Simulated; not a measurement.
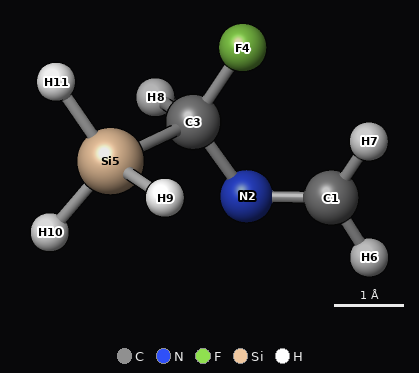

Figure 1. The structure as given in the input (ball-and-stick view, seen at a tilt; atoms are numbered from 1 in the order of the input). Bond lengths as drawn: C–F 1.40 Å, C–H 1.09 to 1.10 Å, C–N 1.26 to 1.40 Å, C–Si 1.92 Å and H–Si 1.48 Å.

## Run report: C2H6FNSi, molecular dynamics (part 1 of 2)

C2H6FNSi, SMILES C=NC(F)[SiH3], computed with RKS BLYP/def2-SVP.

The geometry comes from this level: PBE0-D4/def2-TZVP. Figures and captions count atoms from 1; the log counts them from 0 in places.

The input
```yaml
crystal:
  periodic: [false, false, false]
  atoms:
    - {symbol: C, position_ang: [-0.992426, 1.521858, 0.883945]}
    - {symbol: N, position_ang: [-1.059729, 0.498498, 0.148893]}
    - {symbol: C, position_ang: [-0.221345, -0.609054, 0.358351]}
    - {symbol: F, position_ang: [0.574315, -0.530247, 1.509933]}
    - {symbol: Si, position_ang: [0.929002, -0.813820, -1.159868]}
    - {symbol: H, position_ang: [-1.649545, 2.360472, 0.663542]}
    - {symbol: H, position_ang: [-0.311183, 1.608606, 1.732433]}
    - {symbol: H, position_ang: [-0.852903, -1.497867, 0.477021]}
    - {symbol: H, position_ang: [1.713636, 0.435849, -1.312732]}
    - {symbol: H, position_ang: [0.102975, -1.065390, -2.365506]}
    - {symbol: H, position_ang: [1.832501, -1.966004, -0.915411]}
basis:
  gaussian: {orbitals: def2-SVP}
hamiltonian: {xc: {name: BLYP}}
md: {timestep: 0.5 fs, n_steps: 20, ensemble: nvt_langevin, temperature: 1500, initial_velocities: maxwell_boltzmann, friction: 0.01, seed: 943}
```

Run as:
```bash
dft run in.yaml --threads 4 --pin off --events-out ev --progress --plain --max-ram 10444MiB
```

Output
```
Functional definition: BLYP
  name "BLYP"
  cite "Becke, Phys. Rev. A 38, 3098 (1988) doi:10.1103/PhysRevA.38.3098"
  cite "Lee, Yang & Parr, Phys. Rev. B 37, 785 (1988) doi:10.1103/PhysRevB.37.785"
  parameter beta = 0.0042
  parameter a = 0.04918
  parameter b = 0.132
  parameter c = 0.2533
  parameter d = 0.349
  exchange = b88_x(beta = beta)
  correlation = lyp_c(a = a, b = b, c = c, d = d)
1180 factors; their error is unknown
mean field evaluation 1: about -14239.8088 eV, gradient 4.9e1 eV
mean field evaluation 2: about -14231.7331 eV, gradient 7.6e1 eV
mean field evaluation 4: about -14245.7189 eV, gradient 7.1e0 eV
mean field evaluation 8: about -14245.8407 eV, gradient 1.3e-1 eV
mean field evaluation 16: about -14245.7535 eV, gradient 2.6e-4 eV
mean field -14245.75345378 eV, -523.5217833077 hartree, gradient 1.6e-5 eV, S^2 0.000000; 0 other end points of the search recorded, 0 dependent functions left out
the calculation of the forces begins
reference -14245.75378040 eV, -523.5217953112 hartree; 24, 24 occupied and 80, 80 virtual orbitals, 1180 factors
md step     0: t =     0.00 fs  T =  1363.6 K  F+E_penalty+E_count = -14245.75345378 eV  E_kin = 1.938900 eV  (29 SCF iters)
these checks for a lower state are left out or cut short: starts, cluster_reference, orbital_swaps, neighbouring_geometries, increment
1180 factors; their error is unknown
mean field -14245.75205655 eV, -523.5217319607 hartree, gradient 6.9e-6 eV, S^2 0.000000; 0 other end points of the search recorded, 0 dependent functions left out
[... from here on the field's lines of each further geometry are left out, up to the last ...]
md step     1: t =     0.50 fs  T =  1398.1 K  F+E_penalty+E_count = -14245.75205655 eV  E_kin = 1.987833 eV  (32 SCF iters)
md step     2: t =     1.00 fs  T =  1334.9 K  F+E_penalty+E_count = -14245.70435226 eV  E_kin = 1.898003 eV  (32 SCF iters)
md step     3: t =     1.50 fs  T =  1346.8 K  F+E_penalty+E_count = -14245.61464189 eV  E_kin = 1.914963 eV  (32 SCF iters)
md step     4: t =     2.00 fs  T =  1289.5 K  F+E_penalty+E_count = -14245.49472987 eV  E_kin = 1.833459 eV  (32 SCF iters)
md step     5: t =     2.50 fs  T =  1227.6 K  F+E_penalty+E_count = -14245.35394703 eV  E_kin = 1.745439 eV  (32 SCF iters)
md step     6: t =     3.00 fs  T =  1172.0 K  F+E_penalty+E_count = -14245.20684546 eV  E_kin = 1.666469 eV  (32 SCF iters)
md step     7: t =     3.50 fs  T =  1013.8 K  F+E_penalty+E_count = -14245.07149697 eV  E_kin = 1.441498 eV  (31 SCF iters)
md step     8: t =     4.00 fs  T =  1023.3 K  F+E_penalty+E_count = -14244.94801518 eV  E_kin = 1.455018 eV  (31 SCF iters)
md step     9: t =     4.50 fs  T =  1036.1 K  F+E_penalty+E_count = -14244.83481139 eV  E_kin = 1.473215 eV  (31 SCF iters)
md step    10: t =     5.00 fs  T =   995.4 K  F+E_penalty+E_count = -14244.74661700 eV  E_kin = 1.415313 eV  (32 SCF iters)
md step    11: t =     5.50 fs  T =  1008.9 K  F+E_penalty+E_count = -14244.69437304 eV  E_kin = 1.434454 eV  (32 SCF iters)
md step    12: t =     6.00 fs  T =  1044.2 K  F+E_penalty+E_count = -14244.67075793 eV  E_kin = 1.484672 eV  (31 SCF iters)
md step    13: t =     6.50 fs  T =  1099.7 K  F+E_penalty+E_count = -14244.65927094 eV  E_kin = 1.563573 eV  (31 SCF iters)
md step    14: t =     7.00 fs  T =  1116.2 K  F+E_penalty+E_count = -14244.65226994 eV  E_kin = 1.587041 eV  (31 SCF iters)
md step    15: t =     7.50 fs  T =  1081.4 K  F+E_penalty+E_count = -14244.64166251 eV  E_kin = 1.537562 eV  (32 SCF iters)
md step    16: t =     8.00 fs  T =  1118.8 K  F+E_penalty+E_count = -14244.62418574 eV  E_kin = 1.590761 eV  (32 SCF iters)
md step    17: t =     8.50 fs  T =  1124.9 K  F+E_penalty+E_count = -14244.59747436 eV  E_kin = 1.599393 eV  (30 SCF iters)
md step    18: t =     9.00 fs  T =  1041.6 K  F+E_penalty+E_count = -14244.56246416 eV  E_kin = 1.480950 eV  (31 SCF iters)
md step    19: t =     9.50 fs  T =  1025.9 K  F+E_penalty+E_count = -14244.54345089 eV  E_kin = 1.458748 eV  (31 SCF iters)
the calculation of the forces begins
reference -14244.55206890 eV, -523.4776332279 hartree; 24, 24 occupied and 80, 80 virtual orbitals, 1180 factors
1180 factors; their error is unknown
mean field evaluation 192: about -14244.6349 eV, gradient 1.0e-1 eV
mean field -14244.55173853 eV, -523.4776210872 hartree, gradient 3.0e-5 eV, S^2 0.000000; 1 other end points of the search recorded, 0 dependent functions left out
the calculation of the forces begins
reference -14244.55206890 eV, -523.4776332279 hartree; 24, 24 occupied and 80, 80 virtual orbitals, 1180 factors
md step    20: t =    10.00 fs  T =  1034.2 K  F+E_penalty+E_count = -14244.55173853 eV  E_kin = 1.470464 eV  (28 SCF iters)
```

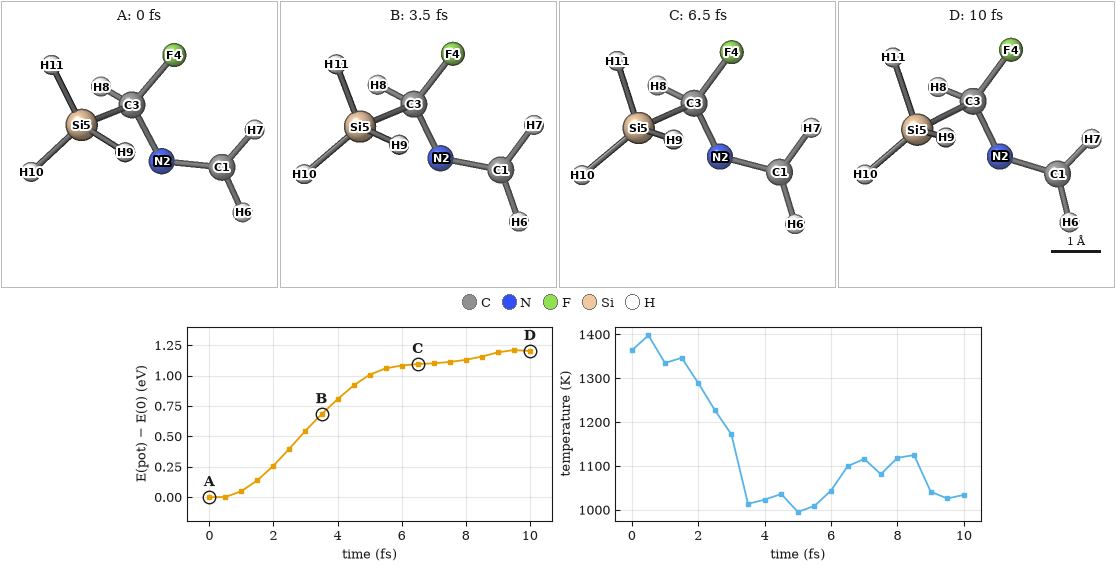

Figure 2. Frames of the molecular dynamics (ball-and-stick, seen at a tilt) above the curves, on which the letters mark them. The trajectory kept here has 21 frames over 10 fs. The temperature starts at 1364 K, ranges from 995 to 1398 K and averages 1063 K over the second half. The potential energy ends 1.202 eV above its first value. After an unweighted best fit of the last frame on the first, the root-mean-square displacement is 0.22 Å, and H9 has moved furthest (0.46 Å).

```
Total energy: -14244.55206890 eV, -523.4776332279 hartree
Atom 0 at    -1.143958     1.530243     0.809597 Å, force     1.351314    -1.800482    -0.262654 eV/Å
Atom 1 at    -0.918410     0.432386     0.214461 Å, force    -2.747280     1.458335    -2.020019 eV/Å
Atom 2 at    -0.132862    -0.607113     0.486027 Å, force     1.057944    -0.522809    -1.650143 eV/Å
Atom 3 at     0.620771    -0.598290     1.612344 Å, force     1.194467     0.149924     1.602017 eV/Å
Atom 4 at     0.870164    -0.804023    -1.222421 Å, force     3.117152    -1.419983     1.897684 eV/Å
Atom 5 at    -1.595625     2.320467     0.310540 Å, force    -1.674515     1.816277    -0.993017 eV/Å
Atom 6 at    -0.601552     1.669832     1.682820 Å, force     1.080860     1.085604     2.654847 eV/Å
Atom 7 at    -0.712909    -1.506510     0.489502 Å, force    -0.851134    -1.433858    -0.051371 eV/Å
Atom 8 at     2.135135     0.067017    -1.494634 Å, force    -1.164018     0.193893     0.109344 eV/Å
Atom 9 at     0.136166    -1.130493    -2.442623 Å, force    -0.518714    -0.050716    -0.344024 eV/Å
Atom 10 at     1.753760    -2.029882    -0.655587 Å, force    -0.846077     0.523815    -0.942664 eV/Å
Dipole moment:    -0.214212     0.164422    -0.105059 e Å
```

Trajectory as extended XYZ (Å, eV, eV/Å), 21 frames, from step=0 to step=20
```
11
Properties=species:S:1:pos:R:3:forces:R:3 step=0 time_fs=0.0 energy=-14245.75345 temperature=1363.6
C    -0.9924    1.5219    0.8839   -0.0653   0.7055   0.3911
N    -1.0597    0.4985    0.1489   -0.4127  -0.6928  -0.9178
C    -0.2213   -0.6091    0.3584   -0.0428  -0.0109  -0.1947
F     0.5743   -0.5302    1.5099    0.5856  -0.0097   0.6690
Si    0.9290   -0.8138   -1.1599    0.0617  -0.0654  -0.1360
H    -1.6495    2.3605    0.6635   -0.3546   0.5487  -0.0698
H    -0.3112    1.6086    1.7324    0.3663   0.0891   0.5108
H    -0.8529   -1.4979    0.4770   -0.3438  -0.5211  -0.0086
H     1.7136    0.4358   -1.3127    0.1427   0.1989  -0.0244
H     0.1030   -1.0654   -2.3655   -0.1091  -0.0517  -0.2439
H     1.8325   -1.9660   -0.9154    0.1720  -0.1907   0.0243
11
Properties=species:S:1:pos:R:3:forces:R:3 step=1 time_fs=0.5 energy=-14245.75206 temperature=1398.1
C    -1.0006    1.5234    0.8810    0.0832   0.8751   0.5898
N    -1.0494    0.4921    0.1517   -0.7328  -0.2122  -0.8769
C    -0.2188   -0.6025    0.3666   -0.1104  -0.7191  -0.3951
F     0.5734   -0.5328    1.5128    0.6862   0.0254   0.8166
Si    0.9256   -0.8119   -1.1648   -0.1234  -0.0655  -0.1922
H    -1.6614    2.3734    0.6398   -0.0262   0.1333   0.0812
H    -0.3080    1.5994    1.7435   -0.0502   0.1773   0.1061
H    -0.8481   -1.5121    0.4752   -0.1220  -0.1435  -0.0537
H     1.7387    0.4133   -1.3176    0.1326   0.3228  -0.0541
H     0.1035   -1.0767   -2.3844   -0.0110   0.0026  -0.0553
H     1.8250   -1.9485   -0.9001    0.2739  -0.3962   0.0337
11
Properties=species:S:1:pos:R:3:forces:R:3 step=2 time_fs=1.0 energy=-14245.70435 temperature=1334.9
C    -1.0096    1.5246    0.8780    0.2823   0.9919   0.7968
N    -1.0395    0.4856    0.1545   -1.0715   0.2896  -0.8389
C    -0.2164   -0.5967    0.3746   -0.1276  -1.3913  -0.5854
F     0.5724   -0.5353    1.5157    0.7888   0.0596   0.9629
Si    0.9223   -0.8101   -1.1695   -0.2766  -0.0273  -0.2584
H    -1.6728    2.3860    0.6150    0.2647  -0.2460   0.2368
H    -0.3040    1.5900    1.7567   -0.4748   0.2699  -0.3175
H    -0.8421   -1.5267    0.4751    0.0577   0.1944  -0.0947
H     1.7641    0.3928   -1.3231    0.1000   0.4037  -0.0766
H     0.1048   -1.0873   -2.4038    0.0806   0.0553   0.1283
H     1.8173   -1.9316   -0.8844    0.3765  -0.5999   0.0467
11
Properties=species:S:1:pos:R:3:forces:R:3 step=3 time_fs=1.5 energy=-14245.61464 temperature=1346.8
C    -1.0189    1.5259    0.8748    0.4959   1.0382   0.9587
N    -1.0295    0.4790    0.1576   -1.4406   0.8284  -0.8156
C    -0.2141   -0.5914    0.3825   -0.0767  -2.0189  -0.7596
F     0.5718   -0.5381    1.5188    0.8905   0.0929   1.1052
Si    0.9191   -0.8085   -1.1741   -0.3691   0.0180  -0.3048
H    -1.6830    2.3986    0.5894    0.5127  -0.5840   0.3917
H    -0.2996    1.5796    1.7696   -0.8594   0.3778  -0.6942
H    -0.8350   -1.5399    0.4757    0.1847   0.4658  -0.1283
H     1.7898    0.3737   -1.3273    0.0518   0.4541  -0.0956
H     0.1075   -1.0967   -2.4224    0.1528   0.1019   0.2853
H     1.8103   -1.9168   -0.8685    0.4574  -0.7742   0.0573
11
Properties=species:S:1:pos:R:3:forces:R:3 step=4 time_fs=2.0 energy=-14245.49473 temperature=1289.5
C    -1.0283    1.5278    0.8713    0.7258   1.0031   1.0793
N    -1.0193    0.4726    0.1612   -1.8378   1.3971  -0.8196
C    -0.2121   -0.5866    0.3904    0.0484  -2.5605  -0.9390
F     0.5716   -0.5411    1.5218    0.9867   0.1150   1.2517
Si    0.9156   -0.8069   -1.1784   -0.3761   0.0424  -0.3253
H    -1.6911    2.4102    0.5624    0.7050  -0.8594   0.5389
H    -0.2954    1.5687    1.7815   -1.1923   0.5019  -1.0103
H    -0.8277   -1.5491    0.4742    0.2560   0.6358  -0.1363
H     1.8160    0.3554   -1.3318   -0.0169   0.4731  -0.1100
H     0.1100   -1.1053   -2.4388    0.2093   0.1414   0.4160
H     1.8049   -1.9050   -0.8515    0.4920  -0.8900   0.0546
11
Properties=species:S:1:pos:R:3:forces:R:3 step=5 time_fs=2.5 energy=-14245.35395 temperature=1227.6
C    -1.0379    1.5302    0.8675    0.9544   0.9183   1.1646
N    -1.0091    0.4669    0.1650   -2.2394   1.9625  -0.8415
C    -0.2101   -0.5826    0.3984    0.2008  -3.0281  -1.1111
F     0.5716   -0.5444    1.5246    1.0840   0.1328   1.4054
Si    0.9122   -0.8054   -1.1821   -0.3265   0.0418  -0.3625
H    -1.6984    2.4206    0.5355    0.8529  -1.0839   0.6737
H    -0.2925    1.5593    1.7924   -1.4721   0.6259  -1.2702
H    -0.8211   -1.5554    0.4728    0.2971   0.7428  -0.1376
H     1.8444    0.3376   -1.3368   -0.1134   0.4581  -0.1180
H     0.1103   -1.1137   -2.4548    0.2760   0.1849   0.5567
H     1.8010   -1.8964   -0.8354    0.4863  -0.9550   0.0405
11
Properties=species:S:1:pos:R:3:forces:R:3 step=6 time_fs=3.0 energy=-14245.20685 temperature=1172.0
C    -1.0474    1.5327    0.8631    1.1353   0.8222   1.2062
N    -0.9993    0.4616    0.1689   -2.6276   2.5015  -0.8906
C    -0.2080   -0.5793    0.4057    0.3819  -3.4211  -1.2367
F     0.5719   -0.5480    1.5278    1.1729   0.1509   1.5396
Si    0.9092   -0.8044   -1.1853   -0.2289   0.0316  -0.4326
H    -1.7041    2.4301    0.5093    0.9616  -1.2720   0.7894
H    -0.2944    1.5523    1.8014   -1.6648   0.7365  -1.4514
H    -0.8133   -1.5593    0.4727    0.3016   0.7896  -0.1432
H     1.8760    0.3195   -1.3412   -0.2420   0.4110  -0.1210
H     0.1087   -1.1222   -2.4724    0.3604   0.2356   0.7230
H     1.7986   -1.8905   -0.8202    0.4495  -0.9858   0.0174
```

Timing: the run behind this (11 atoms in its input) took 22 s (wall time) on 4 threads of Arm Neoverse V1. The host was shared with other jobs. The program was a development build.
